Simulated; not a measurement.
# S_i (4-fold void) in MgSc2S4 (Fd-3m), charge −2, part 3 of 3

How does the lattice of MgSc2S4 (Fd-3m) respond to S_i (4-fold void) at charge −2, and which states lie at the filling edge? The model is a cell of 56 host atoms with 1 S put in.

Plane-wave PAW DFT, PBEsol; relaxation and single points of a defect supercell at fixed charge in a uniform background.

So far. Step 2 (Geometry, PBEsol): After 60 cycles the residual stands at 0.020, against 0.043 at cycle 31 and a least value of 0.020. The cap of 60 cycles in the input ended the loop.

## (4) Levels and charges at this geometry

Level of this step: plane-wave PAW DFT, PBEsol; single point of a charged defect supercell on the structure relaxed with PBEsol.

The relaxed structure is kept and the sampling changed to a 2×2×2 shifted mesh. This run also reports how far each state near the gap is spread.

The sampling is now a 2×2×2 shifted mesh.

The input, qm2.point/input.yaml:

```yaml
crystal:
  checkpoint: "../qm2.relax_smeared.run"
  host: checkpoint
total_charge: -2
basis:
  ecutwfc: 420
  xc_grid: 2
hamiltonian:
  xc: pbesol
kpoints:
  mp_grid: { grid: [2, 2, 2], shift: [0.5, 0.5, 0.5] }
scf:
  occupations: { method: fermi_dirac, width: 0.01 }
  max_iter: 60
output:
  forces: true
  eigenvalues: true
  charged_corrections:
    epsilon: 6.61
    static_epsilon: 15.67
    defect_position: [0.161988, 0.125, 0.088012]
  eigenstates: { localisation: true }
  populations: true
  band_densities: [{ bands: [v1, v1] }, { bands: [c1, c1] }]
  write_density: true
  write_potential: true
  volumetric_format: npy
  elf: true
checkpoint:
  read: "../qm2.relax_smeared.run"
  write: "../qm2.point.run"
  compress: false
  write_wavefunctions: false
  write_every: 100000
```

Command:

```
> dft run input.yaml --threads 4 --pin off --max-ram 14131MiB --backend cpu --events-out ev --progress --plain --runs-dir out
```

Numbers of over 12 decimals in the logs are rounded to 6 here.

Log:

```text
[...]
crystal.checkpoint: the structure is that of <dir>, a `relax` run, at its step 13: its result, under pbesol at a charge of -2 e; 57 atoms read, 0 with a starting moment; crystal.structure_sha256 for this input is
[...]
Crystal: 57 atoms, lattice volume = 1184.527 Å³
Basis set: ecut = 420 eV, 23031 PW (Γ), exchange–correlation on 144×144×144 points (8 copies of the dense FFT grid, shifted against one another)
Bands: 285, of which v1, the nominal top of the filled ones, is band 228 counted from 1 (227 counted from 0)
Symmetry: 1 space group operations
[...]
k-points: 4 of 8 (time reversal used)
[...]
SCF iter   7: F=-78365.475207 eV  HF=-78365.475207 eV  |F-HF|=1.37e-9  |Δ(HF+E_count)|=   2.20e-8  Δρ=1.20e-6  dr2=2.90e-8  ethr=2.19e-11  ⟨swp⟩=10.2  Hψ=6691  notcnv=0
SCF 1 converged in 7 iterations: F = -78365.475207 eV  dr2 = 2.90e-8
[...]
SCF converged after 7 iterations
Free energy (F): -78365.475207 eV
[...]
Internal energy: -78365.475207 eV  (E = F + TS)
E sigma→0 (E₀):  -78365.475207 eV
Fermi energy:    7.485401 eV
[...]
--- Forces (eV/Å), atoms counted from 1 ---
  atom   1  Mg     0.01017043    -0.00383135    -0.00423839
  atom   2  Mg    -0.00797204    -0.00271822    -0.00329542
  [... 2 atoms left out ...]
  atom   5  Mg     0.01168432     0.01557730     0.01508028
  [... 8 atoms left out ...]
  atom  14  Sc     0.00199879    -0.06108198    -0.02393657
  [... 2 atoms left out ...]
  atom  17  Sc     0.00165505    -0.02339708    -0.06037745
  [... 7 atoms left out ...]
  atom  25  S     -0.02651935     0.04510569     0.04281402
  [... 9 atoms left out ...]
  atom  35  S     -0.02054999     0.00600874     0.00463013
  [... 10 atoms left out ...]
  atom  46  S     -0.00342183    -0.00301552     0.01406369
  [... 2 atoms left out ...]
  atom  49  S     -0.00493264     0.01344599    -0.00093728
  [... 3 atoms left out ...]
  atom  53  S      0.00805475     0.01431639     0.01600592
  [... 3 atoms left out ...]
  atom  57  S      0.00640436     0.01265585     0.01332071
  max |Σ_I F_I| component: 8.45e-6 eV/Å
--- Charged-cell corrections in eV (Makov–Payne, q = -2.000 e, ε = 6.610 of the electrons, 15.670 with the ions) ---
[...]
E_corr1          = +1.168343  (monopole, q²α_M/2εL)
  F Makov-Payne    = n/a  (the rows are of the electrons' constant alone; dft place-levels tells what screens the charge)
[...]
--- Band table (eV) ---
[...]
[... further k-points left out ...]
--- Löwdin populations: 57 sites ---
  site symbol       q [e]
     0     Mg      8.5546
     1     Mg      8.5648
  [... 2 atoms left out ...]
     4     Mg      8.5541
  [... 8 atoms left out ...]
    13     Sc     10.2552
  [... 2 atoms left out ...]
    16     Sc     10.2550
  [... 7 atoms left out ...]
    24      S      6.5606
  [... 9 atoms left out ...]
    34      S      6.6843
  [... 10 atoms left out ...]
    45      S      6.5907
  [... 2 atoms left out ...]
    48      S      6.5906
  [... 3 atoms left out ...]
    52      S      6.6942
  [... 3 atoms left out ...]
    56      S      6.6450
  spilling = 0.005432 (of n_electrons = 456.000000)
--- Band densities, each state counted as filled ---
  window                                       electrons  max residual (eV)  cut levels
  bands: [v1, v1]                               2.000000             2.5e-9           0
  bands: [c1, c1]                               2.000000             1.2e-4           0
```

It took 89 s on 4 threads of Arm Neoverse V2, shared host; peak memory 5.7 GiB; 5.8 min of CPU time.

Under PBEsol at a 2×2×2 shifted mesh the largest force component on this structure is 0.06 eV/Å.

From eigenstates.tsv, first k-point; energies on the run's zero. The participation number counts the atoms that a state is spread over, of 57; bands count from 0.

| spin | band | energy (eV) | occupation | participation | largest share on | share |
| --- | --- | --- | --- | --- | --- | --- |
| both | 222 | 5.693 | 2.00 | 33.1 | S43 | 0.06 |
| both | 223 | 5.893 | 2.00 | 35.3 | S57 | 0.07 |
| both | 224 | 5.949 | 2.00 | 34.8 | S25 | 0.06 |
| both | 225 | 6.048 | 2.00 | 28.6 | S57 | 0.07 |
| both | 226 | 6.676 | 2.00 | 9.1 | S57 | 0.26 |
| both | 227 | 6.890 | 2.00 | 6.8 | S57 | 0.31 |
| both | 228 | 7.988 | 0.00 | 32.5 | Sc12 | 0.07 |
| both | 229 | 8.102 | 0.00 | 25.4 | Sc23 | 0.08 |
| both | 230 | 8.157 | 0.00 | 23.5 | Sc16 | 0.09 |
| both | 231 | 8.307 | 0.00 | 24.8 | Sc23 | 0.08 |
| both | 232 | 8.336 | 0.00 | 24.7 | Sc24 | 0.08 |

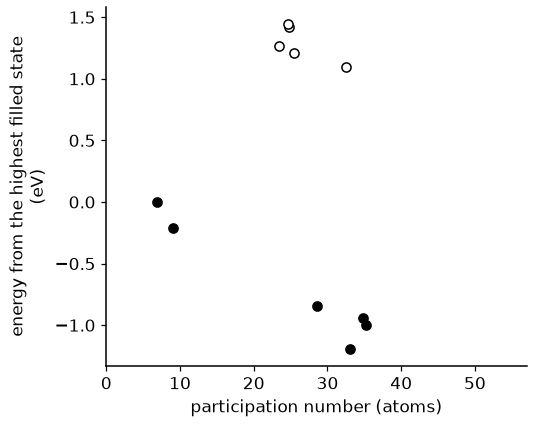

States next to the filling edge at the first k-point: energy against spread. Filled marks are occupied, open marks empty.

Under PBEsol at the first k-point of a 2×2×2 shifted mesh, the highest filled state is spread over 7 of 57 atoms, and the lowest empty one, 1.10 eV above it, is spread over 33 of 57 atoms.

Valence electrons by atom (Löwdin), nearest atoms first, with the excess over far atoms of the same element, which can also hold differences between inequivalent host sites (the log counts sites from 0):

| atom | distance from the centre (Å) | electrons | excess |
| --- | --- | --- | --- |
| S57 | 0.68 | 6.645 | -0.082 |
| Mg5 | 2.20 | 8.554 | -0.014 |
| Mg1 | 2.36 | 8.555 | -0.014 |
| S49 | 2.69 | 6.591 | -0.136 |
| S53 | 2.76 | 6.694 | -0.032 |
| Sc17 | 2.81 | 10.255 | 0.051 |
| S25 | 2.93 | 6.561 | -0.166 |
| S35 | 2.97 | 6.684 | -0.042 |

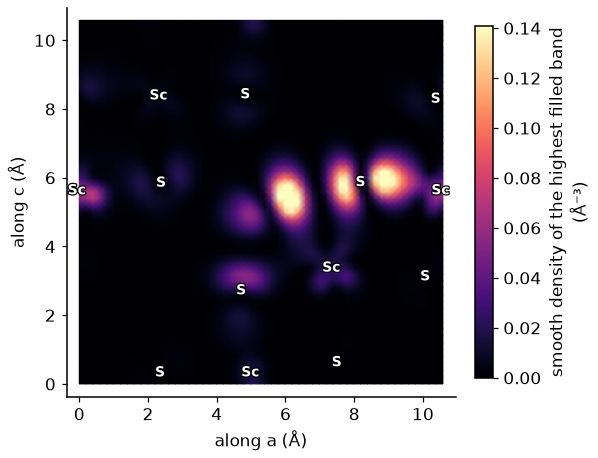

Smooth density of the highest filled band in the ac plane at fractional y = 0.125, through the centre, with atoms of Sc and S within 0.45 Å of it.

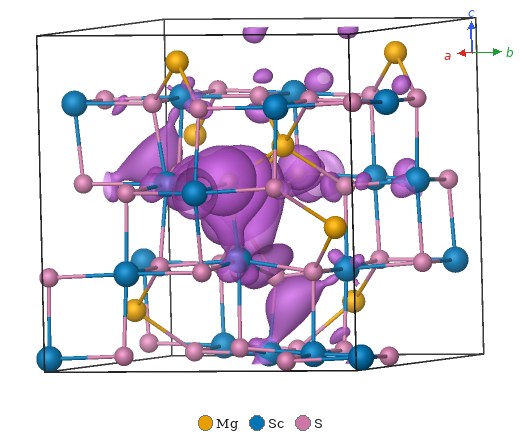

Surface of smooth density of the highest filled band = 0.0085 Å⁻³, which holds about 70 % of the integral of its size.

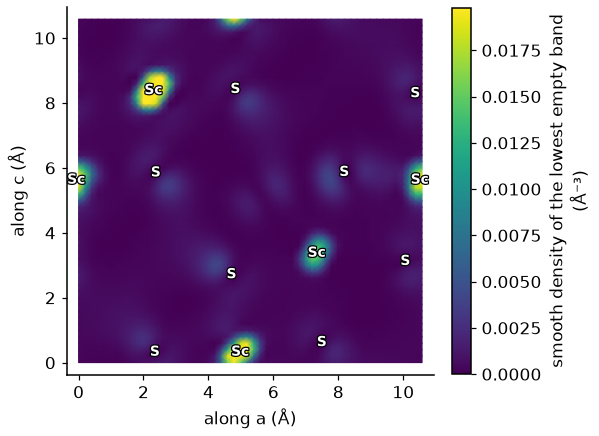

Smooth density of the lowest empty band in the ac plane at fractional y = 0.125, through the centre, with atoms of Sc and S within 0.45 Å of it.

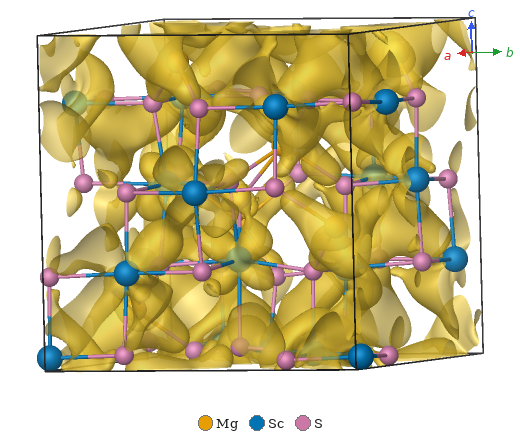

Surface of smooth density of the lowest empty band = 0.0021 Å⁻³, which holds about 70 % of the integral of its size.

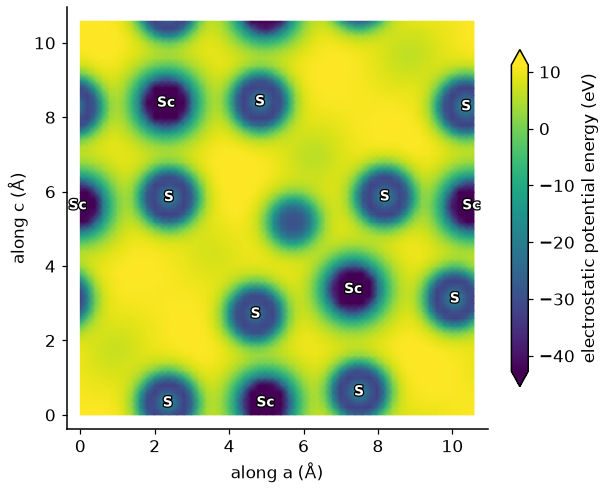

Electrostatic potential energy in the ac plane at fractional y = 0.125, through the centre, with atoms of Sc and S within 0.45 Å of it. With pseudopotentials it is smooth inside the atoms' cores, unlike the true potential.

From the caveats of place-levels on the PBEsol run of this state at a 2×2×2 shifted mesh, each cut to its opening words:

- charge −2: it parts from the run at its places by a charge that spreads by about 2.4 Å along one vector (1.8 Å or more is wide), by its potential at epsilon 6.61, taken [...]
- charge −2: its alignment with the host at atomic sites is doubtful: the mean over the far sites moves by +0.0505 eV from their farther parts to their nearer, more than [...]
- charge −2: its displacements don't fall off away from the defect: farther atoms stand 0.048 Å off the host's places

## (5) Outcome

* charge: −2
* total moment: none, the run has no spin polarisation
* energy gained in the first finished relaxation of this state as set up: 3.91 eV, from the start as set up
* largest displacement from the places given at the start: 0.68 Å
* neighbours of S57: Mg 2.39, Mg 2.49, Sc 2.50, Sc 2.50, S 2.64, S 2.78, S 2.78 Å
* highest filled state at the first k-point: spread over 7 of 57 atoms
* lowest empty state at the first k-point: 1.10 eV above it, spread over 33 of 57 atoms

What this shows: At charge −2 the cell relaxes by 3.91 eV from its start (a figure that depends in part on that start) in its first finished relaxation; after the last one (PBEsol) atoms stand up to 0.68 Å from the places given at the start; at the first k-point the highest filled state is spread over 7 of 57 atoms and the lowest empty one lies 1.10 eV above it. place-levels (PBEsol) holds charge −2 at 0 μB (lowest) and 2 μB (0.33 eV over the lowest), and puts (−1/−2) at 2.22 eV (with band filling) above the valence top, with a gap of 1.46 eV. The energy fell by 3.912 eV from the randomly displaced start; against the sites as typed, S57 ends farthest off, by 0.68 Å, once the mean shift is taken out. S57 ends 0.68 Å from where it was put, so the defect's name tells the start alone. Against a neutral run at the same places, place-levels reads the difference in charge as wide (2.39 Å where it is widest against the cell, wide from 1.83 Å); the carrier so read can be that of either run. Fixed occupations did not converge here, and a width of 0.01 eV did. Keep in mind: PBEsol makes the gap too small and tends to spread out bound carriers.

[Logs are printed without paths, hosts, clocks, repeated set-up lines and the standing remarks that a program may print on its own settings, such as how far it seeks lower states.]

[Hosts, paths, dates, database ids (printed as entryN), source tags and the programs' standing remarks are cut or masked in the printed files.]

[A defect's name tells the site on which it was built; relaxed atoms can leave that site.]

[For some hosts the program warned that the k-mesh of the response run may be too coarse for force constants and the static dielectric constant; such warnings are not shown here.]
